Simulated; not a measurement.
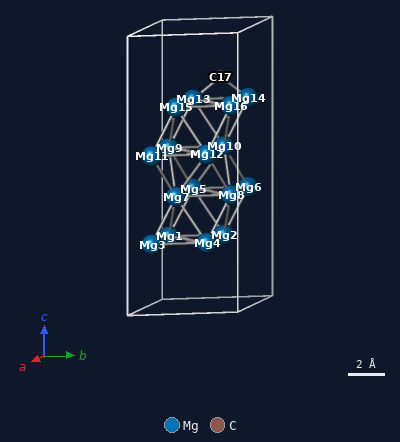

**Figure 1.** The starting structure (ball-and-stick view of the cell of the calculation, with the vacuum cut short, seen slightly off an axis; atoms are numbered from 1 in the order of the input). An atom can appear more than once, as a periodic image.

# Geometry relaxation, with input and output: Mg$_{16}$C (part 1 of 2)

- system: Mg$_{16}$C (slab, 17 atoms in the cell)
- method: DFT, LDA, plane waves, PAW, no spin polarisation

The structure derives from an entry of the Crystallography Open Database. Some settings of this run were made unusual or wrong on purpose. The input holds or restrains some coordinates. Forces given for the steps count only the free coordinates. Figures and captions count atoms from 1; the log counts them from 0 in places.

### Input
```yaml
crystal:
  lattice:
    - [6.2932257366, 0.0, 0.0]
    - [-3.1466128683, 5.4500933597, 0.0]
    - [0.0, 0.0, 23.0605952337]
  atoms:
    - { symbol: Mg, position: [0.3333333333, 0.1666666667, 0.1734560604] }
    - { symbol: Mg, position: [0.3333333333, 0.6666666667, 0.1734560604] }
    - { symbol: Mg, position: [0.8333333333, 0.1666666667, 0.1734560604] }
    - { symbol: Mg, position: [0.8333333333, 0.6666666667, 0.1734560604] }
    - { symbol: Mg, position: [0.1666666667, 0.3333333333, 0.2827092823] }
    - { symbol: Mg, position: [0.1666666667, 0.8333333333, 0.2827092823] }
    - { symbol: Mg, position: [0.6666666667, 0.3333333333, 0.2827092823] }
    - { symbol: Mg, position: [0.6666666667, 0.8333333333, 0.2827092823] }
    - { symbol: Mg, position: [0.3333333333, 0.1666666667, 0.3902185413] }
    - { symbol: Mg, position: [0.3333333333, 0.6666666667, 0.3902185413] }
    - { symbol: Mg, position: [0.8333333333, 0.1666666667, 0.3902185413] }
    - { symbol: Mg, position: [0.8333333333, 0.6666666667, 0.3902185413] }
    - { symbol: Mg, position: [0.1666666667, 0.3333333333, 0.5013138263] }
    - { symbol: Mg, position: [0.1666666667, 0.8333333333, 0.5013138263] }
    - { symbol: Mg, position: [0.6666666667, 0.3333333333, 0.5013138263] }
    - { symbol: Mg, position: [0.6666666667, 0.8333333333, 0.5013138263] }
    - { symbol: C, position: [0.1666666667, 0.5833333333, 0.5542142092] }
basis:
  ecutwfc: 420
  ecutrho_ratio: 2
kpoints:
  mp_grid: { grid: [6, 6, 1] }
hamiltonian:
  xc: lda
scf:
  occupations: { method: gaussian, width: 0.1 }
  max_iter: 50
output:
  forces: true
  eigenvalues: true
relax:
  adjacent_minimum: "off"
  f_tol: 0.025
  max_steps: 16
  constraints:
    - { sites: [0, 1, 2, 3, 4, 5, 6, 7, 8, 9, 10, 11, 12, 13, 14, 15] }
    - { sites: [16], fix: xy }
efield:
  axis: 3
  dipole_correction: true
  ramp_width: 0.04
```

Hardware: 4 threads of Arm Neoverse V1, 24 GiB of memory available, shared host.

Launched with:
```bash
dft run input.yaml --threads 4 --pin off --max-ram 12288MiB --backend cpu --events-out ev --progress --plain --runs-dir out
```

### Output
```
Warning: basis.ecutrho_ratio = 2 (ecutrho = 840 eV) is below the records' recommended 1680 eV
settings of this run that can trade accuracy for cost: basis.ecutrho_ratio < 4. Do not mix this run's numbers with those of runs without the same settings; the input reference describes each key
The last accepted step is kept in [file] (removed where the run ends without a failure and the disk answers)
Engine: dft, aarch64-unknown-linux-gnu
Pseudopotentials: kind: paw
Pseudopotential: Mg, paw, valence charge 10, recommended cutoff 420 eV (normal), Mg.paw
Pseudopotential: C, paw, valence charge 4, recommended cutoff 420 eV (normal), C.paw
Functional definition: SPW92
  exchange = slater_x
  correlation = pw_c
Crystal: 17 atoms, lattice volume = 790.948 Å³
Basis set: ecut = 420 eV, 15461 PW (Γ)
Bands: 99, of which v1, the nominal top of the filled ones, is band 82 counted from 1 (81 counted from 0)
Symmetry: 2 space group operations
Space group: Cm (ITA 8), of the structure as read, at distance tolerance 9.2e-5 Å
k-points: 13 of 36 (time reversal used)
Non-local potential: Mg, projectors of the file, l = 0: 3, l = 1: 2, l = 2: 1
Non-local potential: C, projectors of the file, l = 0: 2, l = 1: 2, l = 2: 1
PAW form: soft (Blöchl's): semilocal exchange-correlation on the pseudo side does not see the compensation charge
PAW frozen core: Mg, regenerated for the run's functional, and the local potential with it (the file was generated under x = pbe(κ = 0.804, μ = 0.2195149727645171), c = pbe(β = 0.06672455060314922))
PAW frozen core: C, regenerated for the run's functional, and the local potential with it (the file was generated under x = pbe(κ = 0.804, μ = 0.2195149727645171), c = pbe(β = 0.06672455060314922))
PAW one-centre angular grid: Mg, 110 points (default); XC on 64 Gauss nodes
PAW one-centre angular grid: C, 110 points (default); XC on 64 Gauss nodes
Initial density: superposition of atomic densities (neutral atoms: chi_scale 0, normalization atom), corrected by the library's trained network
Initial wavefunctions: pseudopotential atomic-orbital guess
Functional: x = slater, c = lda
SCF iter   1: F=—  HF=-30661.487884 eV  |F-HF|=—  |Δ(HF+E_count)|=         —  Δρ=6.12e-3  dr2=2.25e0  ethr=1.77e-3  p=-0.292 e·Å  D=-6.69e-2 V/Å  ΔV_dip=1.54 eV  dr2_dipole=1.13e0  V_vac-E_F(+/−)=5.53/3.99 eV  ⟨swp⟩=14.8  Hψ=7176  notcnv=0  defer=6
efield: sawtooth ramp at fractional position 0.8438 (placed from the atoms, in the widest stretch of the axis that holds none; the zero of the levels goes with the place), width 0.0400; the density the first Hamiltonian is built on has a dipole p = -0.292 e·Å; the dipole correction subtracts the counter field D = -6.69e-2 V/Å, which shifts the + side's vacuum level by +1.54 eV against the − side's; the planar-averaged density in the ramp window peaks in size at 1.4e-4 e/Å³
preconditioner: auto → LDOS  [metal: Δε(μ)=0.014 eV  Ē_g=4.839 eV  σ=0.100 eV  W_gap=0.08  n_scr=122 (ndim 8)  ℏωp=7.9 eV  f_vac=0.487  D(μ)=9.69/eV (n_scr^D=52)  β→1.0]
SCF iter   2: F=—  HF=-30661.381959 eV  |F-HF|=—  |Δ(HF+E_count)|=   1.06e-1  Δρ=2.68e-3  dr2=7.20e-2  ethr=1.37e-3  p=-0.260 e·Å  D=-5.95e-2 V/Å  ΔV_dip=1.37 eV  dr2_dipole=1.80e-2  V_vac-E_F(+/−)=5.34/3.96 eV  ⟨swp⟩=2.0  Hψ=1575  notcnv=0  defer=117
SCF iter   3: F=—  HF=-30661.361553 eV  |F-HF|=—  |Δ(HF+E_count)|=   2.04e-2  Δρ=1.13e-3  dr2=1.92e-2  ethr=4.39e-5  p=-0.255 e·Å  D=-5.82e-2 V/Å  ΔV_dip=1.34 eV  dr2_dipole=6.63e-3  V_vac-E_F(+/−)=5.26/3.92 eV  ⟨swp⟩=2.0  Hψ=2340  notcnv=0  defer=117
SCF iter   4: F=—  HF=-30661.357894 eV  |F-HF|=—  |Δ(HF+E_count)|=   3.66e-3  Δρ=1.95e-4  dr2=5.68e-4  ethr=1.17e-5  p=-0.252 e·Å  D=-5.77e-2 V/Å  ΔV_dip=1.33 eV  dr2_dipole=1.30e-5  V_vac-E_F(+/−)=5.24/3.91 eV  ⟨swp⟩=3.0  Hψ=2444  notcnv=0  defer=117
SCF iter   5: F=—  HF=-30661.358021 eV  |F-HF|=—  |Δ(HF+E_count)|=   1.27e-4  Δρ=8.97e-5  dr2=1.19e-4  ethr=3.46e-7  p=-0.252 e·Å  D=-5.76e-2 V/Å  ΔV_dip=1.33 eV  dr2_dipole=3.75e-6  V_vac-E_F(+/−)=5.23/3.91 eV  ⟨swp⟩=2.0  Hψ=1412  notcnv=0  defer=117
SCF iter   6: F=-30661.358003 eV  HF=-30661.358009 eV  |F-HF|=6.40e-6  |Δ(HF+E_count)|=   1.16e-5  Δρ=1.72e-5  dr2=6.34e-6  ethr=9.53e-9  p=-0.252 e·Å  D=-5.76e-2 V/Å  ΔV_dip=1.33 eV  dr2_dipole=1.77e-6  V_vac-E_F(+/−)=5.23/3.90 eV  ⟨swp⟩=15.2  Hψ=5612  notcnv=0
WARN: efield: at this solve's end the planar-averaged density reaches -1.14e-4 e/Å³ inside the ramp window [0.8005, 0.9272] (bound 1e-5 e/Å³); the window's nearer edge stands 5.68 Å from this solve's nearest atom along the axis. Its work functions, free energy, forces, stress, dipole, levels and responses can be off, and this figure does not tell by how much. The cell may have no vacuum along `efield.axis`. A short vacuum, a low `basis.ecutwfc` or `basis.ecutrho_ratio` and negative occupations (`scf.occupations.method`) can put density there. See the manual's quickstart, § The vacuum guard
SCF 1 converged in 6 iterations: F = -30661.358003 eV  dr2 = 6.34e-6
  greatest PAW one-centre occupation: 1.000 electrons in one spin orbital (limit 2), on the Mg atom at site 13 (counted from 0), in its partial waves of l = 1
relax step   1: F+E_penalty+E_count = -30661.35800286 eV  Δ(F+E_penalty+E_count) = +0.000e0 eV  max|allowed force component| = 1.847e-1 eV/Å  Δτ_max = 0.0000 Å  (6 SCF iters, dr2 threshold 1.56e-5 eV, accepted)
Initial density: handed on by an earlier stage of this run
Initial wavefunctions: those handed on with the density
iter 1 solved again at ethr=2.60e-6 eV; its pass at ethr=3.10e-3 eV (dr2=4.26e-3 eV) is discarded
SCF iter   1: F=—  HF=-30661.359776 eV  |F-HF|=—  |Δ(HF+E_count)|=         —  Δρ=3.90e-4  dr2=4.33e-3  ethr=2.60e-6  p=-0.252 e·Å  D=-5.76e-2 V/Å  ΔV_dip=1.33 eV  dr2_dipole=1.11e-3  V_vac-E_F(+/−)=5.24/3.91 eV  ⟨swp⟩=1.0  Hψ=3068  notcnv=0  defer=1
efield: sawtooth ramp at fractional position 0.8438 (handed on by an earlier solve), width 0.0400; the density the first Hamiltonian is built on has a dipole p = -0.252 e·Å; the dipole correction subtracts the counter field D = -5.76e-2 V/Å, which shifts the + side's vacuum level by +1.33 eV against the − side's; the planar-averaged density in the ramp window peaks in size at 1.1e-4 e/Å³
preconditioner: auto → LDOS  [metal: Δε(μ)=0.032 eV  Ē_g=4.851 eV  σ=0.100 eV  W_gap=0.18  n_scr=122 (ndim 8)  ℏωp=7.9 eV  f_vac=0.489  D(μ)=9.96/eV (n_scr^D=52)  β→1.0]
SCF iter   2: F=—  HF=-30661.359542 eV  |F-HF|=—  |Δ(HF+E_count)|=   2.35e-4  Δρ=2.83e-4  dr2=8.53e-4  ethr=2.60e-6  p=-0.251 e·Å  D=-5.74e-2 V/Å  ΔV_dip=1.32 eV  dr2_dipole=2.22e-5  V_vac-E_F(+/−)=5.23/3.90 eV  ⟨swp⟩=2.0  Hψ=1405  notcnv=0  defer=1
SCF iter   3: F=—  HF=-30661.359501 eV  |F-HF|=—  |Δ(HF+E_count)|=   4.10e-5  Δρ=6.46e-5  dr2=1.49e-4  ethr=5.20e-7  p=-0.251 e·Å  D=-5.74e-2 V/Å  ΔV_dip=1.32 eV  dr2_dipole=3.79e-5  V_vac-E_F(+/−)=5.23/3.90 eV  ⟨swp⟩=2.0  Hψ=1407  notcnv=0  defer=1
SCF iter   4: F=—  HF=-30661.359491 eV  |F-HF|=—  |Δ(HF+E_count)|=   9.19e-6  Δρ=1.30e-5  dr2=6.77e-6  ethr=9.09e-8  p=-0.251 e·Å  D=-5.73e-2 V/Å  ΔV_dip=1.32 eV  dr2_dipole=1.61e-6  V_vac-E_F(+/−)=5.22/3.90 eV  ⟨swp⟩=2.0  Hψ=1400  notcnv=0  defer=1
SCF iter   5: F=-30661.359491 eV  HF=-30661.359491 eV  |F-HF|=8.60e-8  |Δ(HF+E_count)|=   5.85e-7  Δρ=2.84e-6  dr2=1.57e-7  ethr=1.30e-9  p=-0.250 e·Å  D=-5.73e-2 V/Å  ΔV_dip=1.32 eV  dr2_dipole=3.77e-10  V_vac-E_F(+/−)=5.22/3.90 eV  ⟨swp⟩=10.8  Hψ=4697  notcnv=0
WARN: efield: at this solve's end the planar-averaged density reaches -1.14e-4 e/Å³ inside the ramp window [0.8005, 0.9272] (bound 1e-5 e/Å³); the window's nearer edge stands 5.68 Å from this solve's nearest atom along the axis. Its work functions, free energy, forces, stress, dipole, levels and responses can be off, and this figure does not tell by how much. The cell may have no vacuum along `efield.axis`. A short vacuum, a low `basis.ecutwfc` or `basis.ecutrho_ratio` and negative occupations (`scf.occupations.method`) can put density there. See the manual's quickstart, § The vacuum guard
SCF 2 converged in 5 iterations: F = -30661.359491 eV  dr2 = 1.57e-7
relax step   2: F+E_penalty+E_count = -30661.35949072 eV  Δ(F+E_penalty+E_count) = -1.488e-3 eV  max|allowed force component| = 1.092e-1 eV/Å  Δτ_max = 0.0102 Å  (5 SCF iters, dr2 threshold 2.13e-6 eV, accepted)
SCF iter   1: F=—  HF=-30661.360920 eV  |F-HF|=—  |Δ(HF+E_count)|=         —  Δρ=5.47e-4  dr2=8.04e-3  ethr=5.43e-5  p=-0.250 e·Å  D=-5.73e-2 V/Å  ΔV_dip=1.32 eV  dr2_dipole=1.91e-3  V_vac-E_F(+/−)=5.23/3.90 eV  ⟨swp⟩=2.0  Hψ=1737  notcnv=0  defer=5
efield: sawtooth ramp at fractional position 0.8438 (handed on by an earlier solve), width 0.0400; the density the first Hamiltonian is built on has a dipole p = -0.250 e·Å; the dipole correction subtracts the counter field D = -5.73e-2 V/Å, which shifts the + side's vacuum level by +1.32 eV against the − side's; the planar-averaged density in the ramp window peaks in size at 1.1e-4 e/Å³
preconditioner: auto → LDOS  [metal: Δε(μ)=0.034 eV  Ē_g=4.854 eV  σ=0.100 eV  W_gap=0.19  n_scr=122 (ndim 8)  ℏωp=7.9 eV  f_vac=0.489  D(μ)=9.82/eV (n_scr^D=52)  β→1.0]
SCF iter   2: F=—  HF=-30661.360455 eV  |F-HF|=—  |Δ(HF+E_count)|=   4.65e-4  Δρ=3.86e-4  dr2=1.52e-3  ethr=4.90e-6  p=-0.249 e·Å  D=-5.69e-2 V/Å  ΔV_dip=1.31 eV  dr2_dipole=2.80e-5  V_vac-E_F(+/−)=5.21/3.90 eV  ⟨swp⟩=2.0  Hψ=1720  notcnv=0  defer=6
SCF iter   3: F=—  HF=-30661.360246 eV  |F-HF|=—  |Δ(HF+E_count)|=   2.09e-4  Δρ=9.14e-5  dr2=2.99e-4  ethr=9.29e-7  p=-0.249 e·Å  D=-5.69e-2 V/Å  ΔV_dip=1.31 eV  dr2_dipole=7.71e-5  V_vac-E_F(+/−)=5.21/3.90 eV  ⟨swp⟩=2.0  Hψ=1406  notcnv=0  defer=6
SCF iter   4: F=—  HF=-30661.360297 eV  |F-HF|=—  |Δ(HF+E_count)|=   5.11e-5  Δρ=1.93e-5  dr2=1.38e-5  ethr=1.82e-7  p=-0.248 e·Å  D=-5.68e-2 V/Å  ΔV_dip=1.31 eV  dr2_dipole=3.22e-6  V_vac-E_F(+/−)=5.21/3.90 eV  ⟨swp⟩=2.0  Hψ=1397  notcnv=0  defer=6
SCF iter   5: F=-30661.360296 eV  HF=-30661.360296 eV  |F-HF|=1.59e-7  |Δ(HF+E_count)|=   1.20e-6  Δρ=4.07e-6  dr2=2.96e-7  ethr=4.55e-10  p=-0.248 e·Å  D=-5.67e-2 V/Å  ΔV_dip=1.31 eV  dr2_dipole=5.12e-11  V_vac-E_F(+/−)=5.21/3.90 eV  ⟨swp⟩=10.7  Hψ=5292  notcnv=0
WARN: efield: at this solve's end the planar-averaged density reaches -1.14e-4 e/Å³ inside the ramp window [0.8005, 0.9272] (bound 1e-5 e/Å³); the window's nearer edge stands 5.68 Å from this solve's nearest atom along the axis. Its work functions, free energy, forces, stress, dipole, levels and responses can be off, and this figure does not tell by how much. The cell may have no vacuum along `efield.axis`. A short vacuum, a low `basis.ecutwfc` or `basis.ecutrho_ratio` and negative occupations (`scf.occupations.method`) can put density there. See the manual's quickstart, § The vacuum guard
SCF 3 converged in 5 iterations: F = -30661.360296 eV  dr2 = 2.96e-7
  greatest PAW one-centre occupation: 1.000 electrons in one spin orbital (limit 2), on the Mg atom at site 12 (counted from 0), in its partial waves of l = 1
relax step   3: F+E_penalty+E_count = -30661.36029585 eV  Δ(F+E_penalty+E_count) = -8.051e-4 eV  max|allowed force component| = 1.718e-3 eV/Å  Δτ_max = 0.0146 Å  (5 SCF iters, dr2 threshold 7.46e-7 eV, accepted)
iter 1 solved again at ethr=1.79e-10 eV; its pass at ethr=3.10e-3 eV (dr2=2.94e-7 eV) is discarded
SCF iter   1: F=—  HF=-30661.360296 eV  |F-HF|=—  |Δ(HF+E_count)|=         —  Δρ=4.06e-6  dr2=2.95e-7  ethr=1.79e-10  p=-0.248 e·Å  D=-5.67e-2 V/Å  ΔV_dip=1.31 eV  dr2_dipole=5.24e-11  V_vac-E_F(+/−)=5.21/3.90 eV  ⟨swp⟩=1.0  Hψ=3068  notcnv=0
efield: sawtooth ramp at fractional position 0.8438 (handed on by an earlier solve), width 0.0400; the density the first Hamiltonian is built on has a dipole p = -0.248 e·Å; the dipole correction subtracts the counter field D = -5.67e-2 V/Å, which shifts the + side's vacuum level by +1.31 eV against the − side's; the planar-averaged density in the ramp window peaks in size at 1.1e-4 e/Å³
preconditioner: auto → LDOS  [metal: Δε(μ)=0.029 eV  Ē_g=4.851 eV  σ=0.100 eV  W_gap=0.16  n_scr=122 (ndim 8)  ℏωp=7.9 eV  f_vac=0.489  D(μ)=9.88/eV (n_scr^D=52)  β→1.0]
SCF iter   2: F=-30661.360296 eV  HF=-30661.360296 eV  |F-HF|=1.67e-8  |Δ(HF+E_count)|=   1.08e-8  Δρ=2.17e-6  dr2=4.43e-8  ethr=6.10e-11  p=-0.248 e·Å  D=-5.67e-2 V/Å  ΔV_dip=1.31 eV  dr2_dipole=9.82e-10  V_vac-E_F(+/−)=5.21/3.90 eV  ⟨swp⟩=3.0  Hψ=3800  notcnv=0
WARN: efield: at this solve's end the planar-averaged density reaches -1.14e-4 e/Å³ inside the ramp window [0.8005, 0.9272] (bound 1e-5 e/Å³); the window's nearer edge stands 5.68 Å from this solve's nearest atom along the axis. Its work functions, free energy, forces, stress, dipole, levels and responses can be off, and this figure does not tell by how much. The cell may have no vacuum along `efield.axis`. A short vacuum, a low `basis.ecutwfc` or `basis.ecutrho_ratio` and negative occupations (`scf.occupations.method`) can put density there. See the manual's quickstart, § The vacuum guard
SCF 4 converged in 2 iterations: F = -30661.360296 eV  dr2 = 4.43e-8
relax step   4: F+E_penalty+E_count = -30661.36029599 eV  Δ(F+E_penalty+E_count) = -1.318e-7 eV  max|allowed force component| = 9.982e-4 eV/Å  Δτ_max = 0.0000 Å  (2 SCF iters, accepted)
```

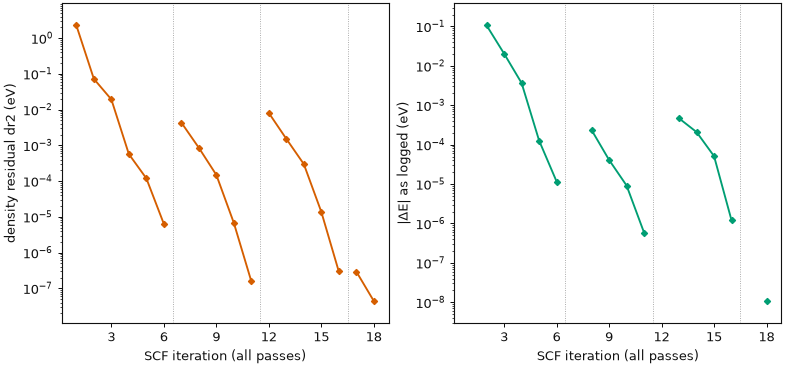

**Figure 2.** Convergence of the self-consistent field: density residual dr2 and size of the energy change against the SCF iteration. The dotted lines part the SCF passes of the relaxation: geometry steps, rejected trials and re-solves on a re-selected basis. The passes take 6, 5, 5 and 2 iterations.

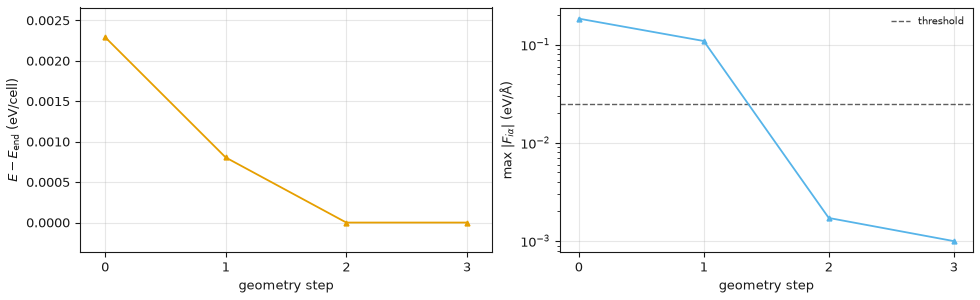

**Figure 3.** Progress of the restrained relaxation, step by step (the first geometry is step 0 here and step 1 in the log).

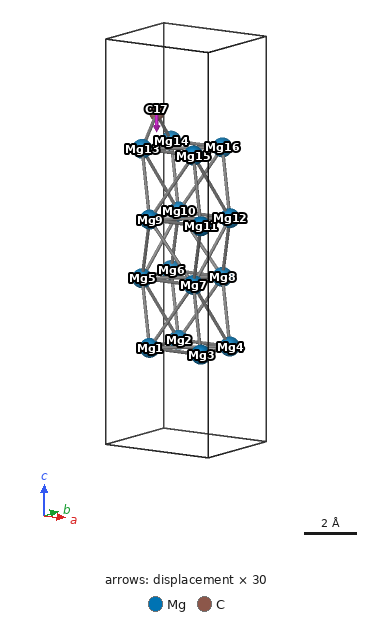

**Figure 4.** The starting structure with the displacements as pink arrows, magnified 30 times (ball-and-stick view of the cell of the calculation, with the vacuum cut short, seen slightly off an axis). Over 3 geometry steps the energy falls by 2.3 meV per cell of the calculation. Largest force component: 0.18 eV/Å at the start, 0.001 eV/Å at the end. The largest move is that of C17, 0.025 Å. Mg stays in place. The lattice vectors keep their values. Among the contacts that change: Mg13–C17 1.991 → 1.976 Å. (Atoms are counted from 1 in the order of the input.)

```
SCF converged after 2 iterations
Free energy (F): -30661.360296 eV
Harris-Foulkes:  -30661.360296 eV  (|F-HF|=1.67e-8)
Internal energy: -30661.310915 eV  (E = F + TS)
E sigma→0 (E₀):  -30661.335605 eV
Entropy (-TS):   -0.049381 eV (-2.905 meV/atom)
Fermi energy:    0.149327 eV
Dipole field:    D = -0.056687 V/Å  (p = -0.247780 e·Å, saw-weighted, corrected)
Work function:   Φ+ = 5.2067 eV   Φ− = 3.8993 eV
Levels:          The Fermi level and band energies are counted from a zero that moves with the ramp; work functions are not
Vacuum region:   at the solve's end the planar-averaged density reaches -1.14e-4 e/Å³ inside the ramp window [0.8005, 0.9272] (bound 1e-5 e/Å³)
```

Cost: the run behind this (17 atoms in its input) needed 84 s (wall time) on 4 threads of Arm Neoverse V1. The machine was shared, and the program was a development build.
